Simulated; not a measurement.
# Charge state −1 of In_Si in SiO2 (P3_221), part 2 of 2

One charge state (−1) of a substitutional impurity in SiO2 (P3_221), run in a cell of 72 host atoms with 1 Si taken out and 1 In put in.

Plane-wave PAW DFT, PBEsol; relaxation and single points of a defect supercell at fixed charge in a uniform background.

So far: Starting point; Relaxation, PBEsol.

## Step 3: Single point on the relaxed structure

Level of this step: plane-wave PAW DFT, PBEsol; single point of a charged defect supercell on the structure relaxed with PBEsol.

Defect states can disperse in a cell of this size, so the energy is taken again at a 2×2×2 shifted mesh, on the relaxed structure. This run also reports how far each state near the gap is spread.

The sampling is now a 2×2×2 shifted mesh.

File qm1.point/input.yaml:

```yaml
crystal:
  checkpoint: "../qm1.relax.run"
  host: checkpoint
total_charge: -1
basis:
  ecutwfc: 420
  xc_grid: 2
hamiltonian:
  xc: pbesol
kpoints:
  mp_grid: { grid: [2, 2, 2], shift: [0.5, 0.5, 0.5] }
scf:
  occupations: { method: fermi_dirac, width: 0.01 }
  max_iter: 60
output:
  forces: true
  eigenvalues: true
  charged_corrections:
    epsilon: [2.49, 2.49, 2.52]
    static_epsilon: [4.62, 4.62, 4.85]
    defect_position: [0.265601, 0.265601, 0.5]
  eigenstates: { localisation: true }
  populations: true
  band_densities: [{ bands: [v1, v1] }, { bands: [c1, c1] }]
  write_density: true
  write_potential: true
  volumetric_format: npy
checkpoint:
  read: "../qm1.relax.run"
  write: "../qm1.point.run"
  compress: false
  write_wavefunctions: false
  write_every: 100000
```

The run is started by

```bash
$ dft run input.yaml --threads 8 --pin off --max-ram 22609MiB --backend cpu --events-out ev --progress --plain --runs-dir out
```

Numbers of over 12 decimals in the logs are rounded to 6 here.

Output:

```text
[...]
crystal.checkpoint: the structure is that of <dir>, a `relax` run, at its step 7: its result, under pbesol at a charge of -1 e; 72 atoms read, 0 with a starting moment; crystal.structure_sha256 for this input is
[...]
Crystal: 72 atoms, lattice volume = 922.944 Å³
Basis set: ecut = 420 eV, 18049 PW (Γ), exchange–correlation on 144×144×150 points (8 copies of the dense FFT grid, shifted against one another)
Bands: 269, of which v1, the nominal top of the filled ones, is band 197 counted from 1 (196 counted from 0)
Symmetry: 1 space group operations
[...]
k-points: 4 of 8 (time reversal used)
[...]
Stability of the state it starts from, as read at its close in the unpolarized treatment: not read negative (Ritz values of 1 − χ₀K, real part plus size of imaginary part, from 1.0 to 1.2, by its mixing steps under no symmetry)
[...]
iter 1 solved again at ethr=3.21e-7 eV; its pass at ethr=3.10e-3 eV (dr2=1.27e-3 eV) is discarded
[...]
SCF iter   5: F=-46812.348562 eV  HF=-46812.348562 eV  |F-HF|=4.57e-9  |Δ(HF+E_count)|=   3.92e-8  Δρ=1.70e-6  dr2=2.69e-8  ethr=2.54e-11  ⟨swp⟩=10.0  Hψ=6441  notcnv=0
SCF 1 converged in 5 iterations: F = -46812.348562 eV  dr2 = 2.69e-8
[...]
SCF converged after 5 iterations
Free energy (F): -46812.348562 eV
[...]
Internal energy: -46812.348562 eV  (E = F + TS)
E sigma→0 (E₀):  -46812.348562 eV
Fermi energy:    5.557461 eV
[...]
--- Forces (eV/Å), atoms counted from 1 ---
  atom   1  Si    -0.00060036    -0.00320482     0.00862884
  atom   2  Si    -0.00087196    -0.00180453    -0.00054226
  atom   3  Si    -0.00381799    -0.01091547    -0.00531881
  [... 1 atom left out ...]
  atom   5  O      0.00240151    -0.00483441    -0.00012926
  [... 1 atom left out ...]
  atom   7  O     -0.00596691     0.01000974     0.00762261
  [... 2 atoms left out ...]
  atom  10  Si    -0.00775860    -0.00811525     0.00508356
  atom  11  In     0.00176222     0.00399421     0.00105122
  [... 3 atoms left out ...]
  atom  15  O      0.01176363    -0.00077444    -0.00833643
  [... 1 atom left out ...]
  atom  17  O     -0.00607955    -0.00002651    -0.00085035
  [... 3 atoms left out ...]
  atom  21  Si    -0.00550618     0.00093463    -0.00095120
  [... 1 atom left out ...]
  atom  23  O      0.00162192    -0.00152453    -0.00086279
  [... 22 atoms left out ...]
  atom  46  Si     0.00460092    -0.00320150     0.00199969
  [... 26 atoms left out ...]
  max |Σ_I F_I| component: 6.00e-5 eV/Å
[...]
F Makov-Payne    = n/a  (the rows are of the electrons' constant alone; dft place-levels tells what screens the charge)
[...]
--- Band table (eV) ---
[...]
[... further k-points left out ...]
--- Löwdin populations: 72 sites ---
  site symbol       q [e]
     0     Si      2.2390
     1     Si      2.2397
     2     Si      2.2818
  [... 1 atom left out ...]
     4      O      6.7979
  [... 1 atom left out ...]
     6      O      6.7956
  [... 2 atoms left out ...]
     9     Si      2.2818
    10     In     11.7420
  [... 3 atoms left out ...]
    14      O      6.7956
  [... 1 atom left out ...]
    16      O      6.7979
  [... 3 atoms left out ...]
    20     Si      2.2811
  [... 1 atom left out ...]
    22      O      6.7752
  [... 22 atoms left out ...]
    45     Si      2.2811
  [... 26 atoms left out ...]
  spilling = 0.013200 (of n_electrons = 394.000000)
--- Band densities, each state counted as filled ---
  window                                       electrons  max residual (eV)  cut levels
  bands: [v1, v1]                               2.000000             3.3e-9           0
  bands: [c1, c1]                               2.000000             1.8e-4           0
```

It took 41 s on 8 threads of Arm Neoverse V2, shared host; peak memory 4.5 GiB.

The column dr2 measures how far the density is from self-consistency, as an energy; F and HF (Harris–Foulkes) agree once it is small.

Under PBEsol at a 2×2×2 shifted mesh the largest force component on this structure is 0.01 eV/Å.

From eigenstates.tsv, first k-point; energies on the run's zero. The participation number counts the atoms that a state is spread over, of 72; bands count from 0.

```
spin  band  energy (eV)  occupation  participation  largest share on  share
both   191        2.458        2.00           15.7                O7   0.14
both   192        2.514        2.00           12.3               O15   0.15
both   193        2.830        2.00            8.6               O17   0.20
both   194        2.861        2.00            7.7                O7   0.22
both   195        2.887        2.00            7.1                O5   0.27
both   196        2.920        2.00            7.4               O15   0.23
both   197        8.427        0.00           11.3              In11   0.23
both   198        9.174        0.00           52.3              In11   0.06
both   199        9.632        0.00           58.6               O34   0.03
both   200        9.735        0.00           51.4                O8   0.04
both   201       10.038        0.00           51.6               O62   0.04
```

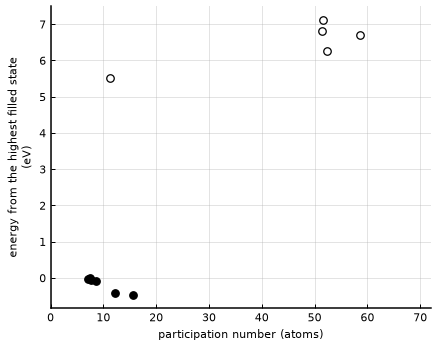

States next to the filling edge at the first k-point: energy against spread. Filled marks are occupied, open marks empty.

Under PBEsol at the first k-point of a 2×2×2 shifted mesh, the highest filled state is spread over 7 of 72 atoms, and the lowest empty one, 5.51 eV above it, is spread over 11 of 72 atoms.

Löwdin populations of the atoms near the centre, and their excess over far atoms of the same element, which can also hold differences between inequivalent host sites (the log counts sites from 0):

```
atom  distance from the centre (Å)  electrons  excess
In11                          0.18     11.742       -
  O7                          1.90      6.796   0.019
 O15                          1.91      6.796   0.019
  O5                          2.10      6.798   0.021
 O17                          2.11      6.798   0.021
 Si3                          3.09      2.282   0.040
Si10                          3.10      2.282   0.040
Si21                          3.27      2.281   0.039
```

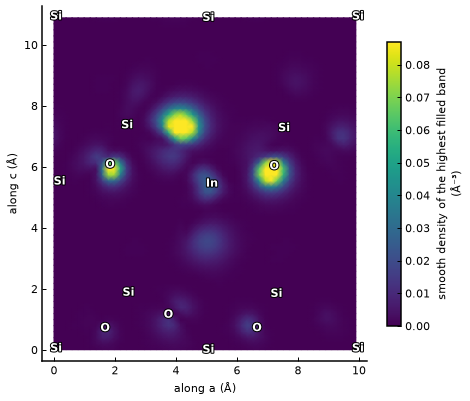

Smooth density of the highest filled band in the ac plane at fractional y = 0.265, through the centre, with atoms of Si and O and In within 0.45 Å of it.

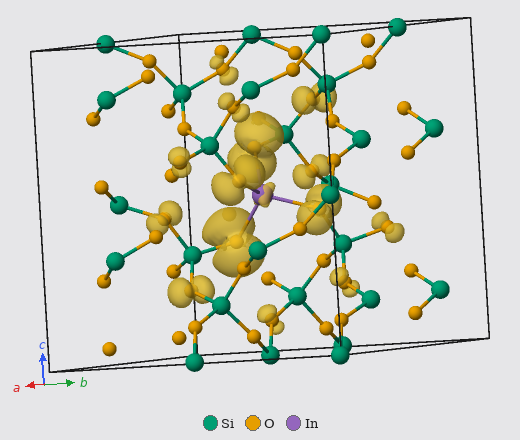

Surface of smooth density of the highest filled band = 0.021 Å⁻³, which holds about 70 % of the integral of its size. Bonds to atoms that aren't drawn are left out.

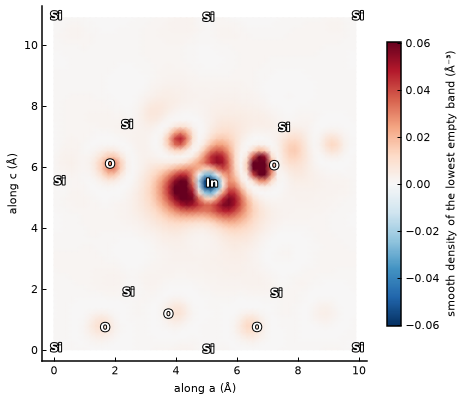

Smooth density of the lowest empty band in the ac plane at fractional y = 0.265, through the centre, with atoms of Si and O and In within 0.45 Å of it.

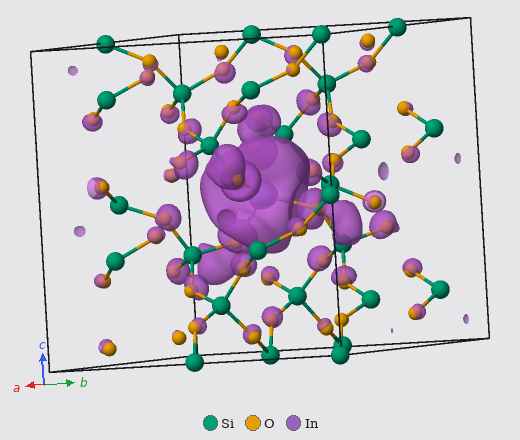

Surfaces of smooth density of the lowest empty band = ±0.0085 Å⁻³, which hold about 50 % of the integral of its size. The two colours are the two signs. Bonds to atoms that aren't drawn are left out.

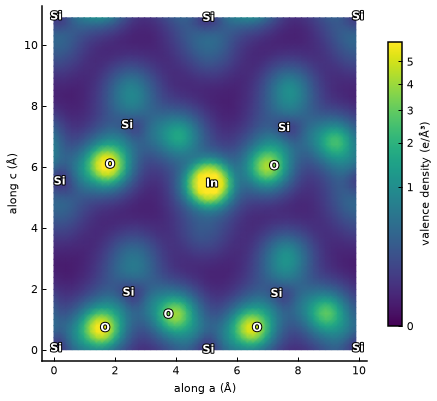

Valence density in the ac plane at fractional y = 0.265, through the centre, with atoms of Si and O and In within 0.45 Å of it. It is the smooth field of the valence electrons, not physical close to the nuclei. The colour scale is stretched toward low values.

From the caveats of place-levels on the PBEsol run of this state at a 2×2×2 shifted mesh, each cut to its opening words:

- charge −1: it parts from the run at its places by a charge that spreads by about 2.7 Å along one vector (1.9 Å or more is wide), by its potential at epsilon [2.49, 2.49, [...]
- charge −1: its alignment with the host at atomic sites is doubtful: the mean over the far sites moves by -0.0662 eV from their farther parts to their nearer, more than [...]
- charge −1: its displacements don't fall off away from the defect: farther atoms stand 0.087 Å off the host's places

## Step 4: Outcome

| Property | Result |
| --- | --- |
| charge | −1 |
| total moment | none, the run has no spin polarisation |
| energy gained in the first finished relaxation of this state as set up | 13.46 eV, from the randomly displaced start |
| largest displacement from the ideal sites | 0.55 Å |
| neighbours of In11 | O 1.99, O 1.99, O 2.01, O 2.01, Si 3.19, Si 3.19, Si 3.21, Si 3.21 Å |
| move of In11 off its site | 0.18 Å |
| highest filled state at the first k-point | spread over 7 of 72 atoms |
| lowest empty state at the first k-point | 5.51 eV above it, spread over 11 of 72 atoms |

In words: At charge −1 the cell relaxes by 13.46 eV from its start (a figure that depends in part on that start) in its first finished relaxation; after the last one (PBEsol) atoms stand up to 0.55 Å from the ideal sites; at the first k-point the highest filled state is spread over 7 of 72 atoms and the lowest empty one lies 5.51 eV above it. place-levels (PBEsol) holds charge −1 at 0 μB, and puts (0/−1) at 0.70 eV above the valence top, with a gap of 5.72 eV. The energy fell by 13.457 eV from the randomly displaced start; against the sites as typed, O17 ends farthest off, by 0.55 Å, once the mean shift is taken out. Against a neutral run at the same places, place-levels reads the difference in charge as wide (2.71 Å where it is widest against the cell, wide from 1.88 Å); the carrier so read can be that of either run. Limits: PBEsol makes the gap too small and tends to spread out bound carriers; spin–orbit coupling, which can matter with heavy atoms, is left out.

[Logs are printed without paths, hosts, clocks, repeated set-up lines and the standing remarks that a program may print on its own settings, such as how far it seeks lower states.]

[Hosts, paths, dates, database ids (printed as entryN), source tags and the programs' standing remarks are cut or masked in the printed files.]

[A defect's name tells the site on which it was built; relaxed atoms can leave that site.]

[For some hosts the program warned that the k-mesh of the response run may be too coarse for force constants and the static dielectric constant; such warnings are not shown here.]
